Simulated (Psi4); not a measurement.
# CHCl2F (SMILES FC(Cl)Cl): a chain of runs

Aim: a structure relaxation (r2SCAN/def2-SVP), then vibrational wavenumbers, then the energy (MP2/def2-TZVPP) of CHCl2F. 

The calculation is run with Psi4 1.11.

**What was measured.**

NIST CCCBDB quotes, for the gas: dipole moment 1.29 D.

The runs below are set against these values where they give the same quantity.

## 1. The molecule

CHCl2F: 5 atoms, total charge 0, spin state singlet. As SMILES, `FC(Cl)Cl`. The coordinates come from a PBE0-D4/def2-TZVP relaxation. The run starts from this shape.

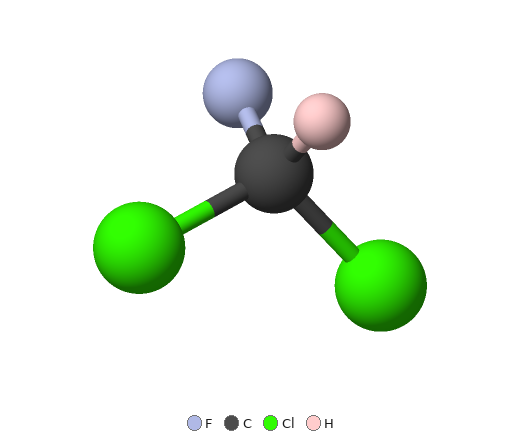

The structure, seen from a chosen angle (fluorine light blue, carbon dark grey, chlorine green, hydrogen pink).

## 2. A geometry optimisation at r2SCAN/def2-SVP (density fitting) (run 1)

Contents of job.dat:

```
memory 1600 MB

molecule system {
  F
  C 1 r2
  Cl 2 r3 1 a3
  Cl 2 r4 1 a4 3 d4
  H 2 r5 1 a5 3 d5

  r2 = 1.340442
  r3 = 1.759121
  a3 = 109.44472
  r4 = 1.759127
  a4 = 109.44475
  d4 = 122.53864
  r5 = 1.087692
  a5 = 109.65805
  d5 = -118.72859
  symmetry c1
}

set {
  basis        def2-SVP
  geom_maxiter 60
}

energy_value = optimize("r2scan")
```

Run with:

```console
$ psi4 -n 1 job.dat job.out
```

job.out:

```text
[...]
  Running in c1 symmetry.
[...]
  Nuclear repulsion =  211.954273436099868
[...]
  Multiplicity = 1
[...]
  Nalpha       = 25
  Nbeta        = 25
[...]
    Number of basis functions: 69
[...]
   @DF-RKS iter   1: -1058.38168708544094   -2.71700e-03   4.26084e-03 DIIS/ADIIS
[...]
   @DF-RKS iter   7: -1058.41750786445778    1.59162e-12   1.26313e-09 DIIS
[...]
  @DF-RKS Final Energy: -1058.41750786445778
   => Energetics <=
    Nuclear Repulsion Energy =            209.9017670603602141
    One-Electron Energy =               -1878.9498847456163730
    Two-Electron Energy =                 683.2450706644757474
    DFT Exchange-Correlation Energy =     -72.6144608436773495
    Empirical Dispersion Energy =           0.0000000000000000
    VV10 Nonlocal Energy =                  0.0000000000000000
    Total Energy =                      -1058.4175078644577752
[...]
  -Total Gradient:
     Atom            X                  Y                   Z
    ------   -----------------  -----------------  -----------------
       1       -0.000249323230     0.000136236983    -0.000069996170
       2       -0.000290624022     0.000159089664     0.000021638023
       3       -0.000194497622     0.000094992598    -0.000096817352
       4       -0.000185153211     0.000112303480    -0.000096862014
       5       -0.000206062161     0.000112630611    -0.000054084529
[...]
```

Standard output:

```text
Optimizer: Optimization complete!
```

It took 22 s on 1 thread of Intel Xeon 6975P-C (Granite Rapids), shared host; peak memory 0.69 GiB.

Steps, from the record of the run:

```csv
step,energy from the first frame kept (eV),largest force (eV/Å)
0,0.0000,0.5378
1,-0.0100,0.2245
2,-0.0104,0.1165
3,-0.0106,0.0277
4,-0.0106,0.0171
```

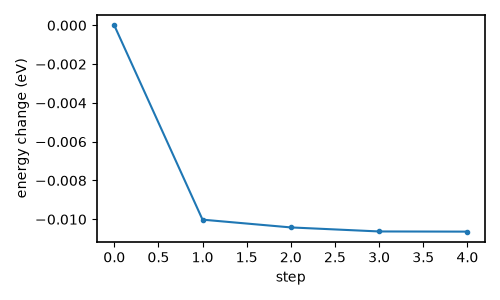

Energy along the run.

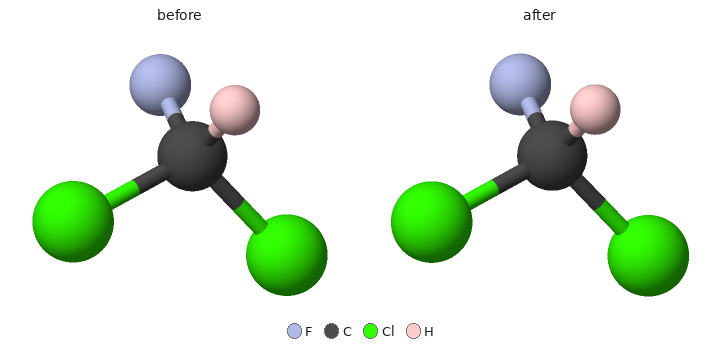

Before and after, at one scale.

After the run. Bond lengths: F1–C2 1.339 Å, C2–Cl3 1.782 Å, C2–Cl4 1.782 Å, C2–H5 1.099 Å. Angles: F1–C2–Cl3 109.6°, F1–C2–Cl4 109.6°, Cl3–C2–Cl4 111.5°, F1–C2–H5 110.1°, Cl3–C2–H5 108.0°, Cl4–C2–H5 108.0°.

## 3. The harmonic vibrations at r2SCAN/def2-SVP (density fitting) (run 2)

Contents of calc.in:

```
memory 1.6 GB

molecule mol {
  0 1
  F     -0.592189     0.137866     1.236571
  C      0.004082     0.104807     0.038337
  Cl     1.477039    -0.893505     0.132195
  Cl    -1.136014    -0.523636    -1.178330
  H      0.299215     1.119245    -0.263823
}

set {
  basis                      def2-SVP
  t                          400.0
  rotational_symmetry_number 1
}

frequencies("r2scan")
```

Run with:

```console
$ psi4 calc.in calc.out -n 1
```

calc.out:

```text
[...]
  Running in c1 symmetry.
[...]
  Nuclear repulsion =  209.901779871625365
[...]
  Multiplicity = 1
[...]
  Nalpha       = 25
  Nbeta        = 25
[...]
    Number of basis functions: 69
[...]
   @DF-RKS iter   1: -1058.38410462570937   -5.35748e-02   4.15935e-03 DIIS/ADIIS
[...]
   @DF-RKS iter  11: -1058.41750727112299    4.54747e-13   1.36738e-09 DIIS
[...]
  @DF-RKS Final Energy: -1058.41750727112299
   => Energetics <=
    Nuclear Repulsion Energy =            209.9008682779207504
    One-Electron Energy =               -1878.9483738052290391
    Two-Electron Energy =                 683.2441977807576450
    DFT Exchange-Correlation Energy =     -72.6141995245724274
    Empirical Dispersion Energy =           0.0000000000000000
    VV10 Nonlocal Energy =                  0.0000000000000000
    Total Energy =                      -1058.4175072711229859
[...]
  -Total Gradient:
     Atom            X                  Y                   Z
    ------   -----------------  -----------------  -----------------
       1       -0.000097903700     0.000139858430     0.000186218347
       2       -0.000055434085     0.000013794934     0.000283725491
       3       -0.000006415610     0.000207095278     0.000073172197
       4        0.000059608638     0.000318371024     0.000121619973
       5        0.000126995466     0.000600223143    -0.000355069526
[...]
  ==> Harmonic Vibrational Analysis <==
[...]
  Freq [cm^-1]                 275.4410            359.8614            458.9514
[...]
  IR activ [km/mol]             0.2474              0.1834              2.4062
[...]
  Freq [cm^-1]                 730.7233            763.5277           1130.8719
[...]
  IR activ [km/mol]            53.4527             271.6455            215.2916
[...]
  Freq [cm^-1]                1238.3704           1332.7232           3136.6966
[...]
```

Standard output:

```text
Warning: used thermodynamics relations inappropriate for low-frequency modes: ['275.4410' '359.8614' '458.9514']
```

Run time: 2.1 min. Hardware: 1 thread of Intel Xeon 6975P-C (Granite Rapids), shared host; peak memory 0.69 GiB.

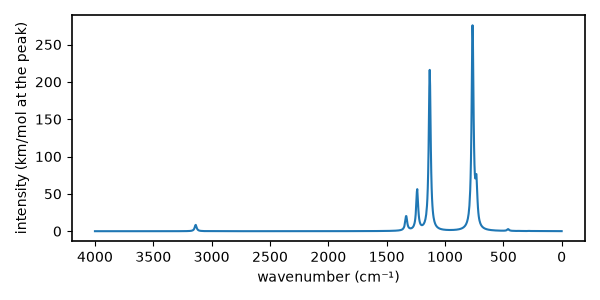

Harmonic infrared spectrum, unscaled, lines broadened by 10 cm⁻¹.

## 4. The energy at MP2/def2-TZVPP (density fitting, density fitting for correlation) (run 3)

Contents of chcl2f.inp:

```
memory 1.6 GB

molecule geom {
  F     -1.11907502     0.26052898     2.33678052
  C      0.00771386     0.19805653     0.07244643
  Cl     2.79119919    -1.68847974     0.24981235
  Cl    -2.14675533    -0.98952863    -2.22672098
  H      0.56543440     2.11506652    -0.49855322
  units au
  symmetry c1
}

set {
  basis           def2-TZVPP
  reference       rhf
  num_frozen_docc 12
}

energy("mp2")
```

Run with:

```console
$ psi4 -i chcl2f.inp -o chcl2f.out -n 1
```

chcl2f.out:

```text
[...]
  Running in c1 symmetry.
[...]
  Nuclear repulsion =  209.901780060269544
[...]
  Multiplicity = 1
[...]
  Nalpha       = 25
  Nbeta        = 25
[...]
    Number of basis functions: 160
[...]
   @DF-RHF iter   1: -1056.88200388023984   -2.59445e-01   2.57030e-03 ADIIS/DIIS
[...]
   @DF-RHF iter  12: -1056.95412408551329   -5.91172e-12   2.97863e-09 DIIS
[...]
  @DF-RHF Final Energy: -1056.95412408551329
   => Energetics <=
    Nuclear Repulsion Energy =            209.9017800602695445
    One-Electron Energy =               -1879.1530988375834568
    Two-Electron Energy =                 612.2971946918005415
    Total Energy =                      -1056.9541240855132855
[...]
 Multipole Moments:
 ------------------------------------------------------------------------------------
     Multipole            Electronic (a.u.)      Nuclear  (a.u.)        Total (a.u.)
 ------------------------------------------------------------------------------------
 L = 1.  Multiply by 2.5417464519 to convert [e a0] to [Debye]
 Dipole X            :         -0.3632526            0.5454337            0.1821811
 Dipole Y            :         -0.9221960            1.4138144            0.4916184
 Dipole Z            :          0.4640165           -0.6885186           -0.2245021
 Magnitude           :                                                    0.5703331
[...]
```

Run time: 2.8 s. Hardware: 1 thread of Intel Xeon 6975P-C (Granite Rapids), shared host; peak memory 0.29 GiB.

## 5. What came out

| quantity | value |
| --- | --- |
| run 1, r2SCAN/def2-SVP: total energy at the end | -1058.41751 Eh |
| run 1, r2SCAN/def2-SVP: dipole moment | 1.34 D |
| run 1, r2SCAN/def2-SVP: HOMO energy | -7.90 eV |
| run 1, r2SCAN/def2-SVP: LUMO energy | -0.87 eV |
| run 1, r2SCAN/def2-SVP: HOMO–LUMO gap | 7.03 eV |
| run 2, r2SCAN/def2-SVP: lowest harmonic wavenumber | 275 cm⁻¹ |
| run 2, r2SCAN/def2-SVP: highest harmonic wavenumber | 3137 cm⁻¹ |
| run 2, r2SCAN/def2-SVP: zero-point energy | 56.4 kJ/mol |
| run 2, r2SCAN/def2-SVP: ideal-gas entropy at 400 K (symmetry number 1 as used) | 74.7 cal/(mol K) |
| run 3, MP2/def2-TZVPP: total energy | -1057.74848 Eh |
| run 3, MP2/def2-TZVPP: HOMO energy (Hartree–Fock orbitals) | -12.54 eV |
| run 3, MP2/def2-TZVPP: LUMO energy (Hartree–Fock orbitals) | 3.52 eV |
| run 3, MP2/def2-TZVPP: HOMO–LUMO gap (Hartree–Fock orbitals) | 16.07 eV |
| run 3, MP2/def2-TZVPP: correlation energy (12 core orbitals frozen) | -794.4 mEh |

In words: The optimisation (run 1, r2SCAN/def2-SVP) took 5 steps and changed the energy by -0.011 eV. All 9 modes (run 2, r2SCAN/def2-SVP) are real, so the shape is a minimum at this level. At r2SCAN/def2-SVP: The measured dipole moment is 1.29 D (NIST CCCBDB); the computed value is 0.05 D (4 %) too high.
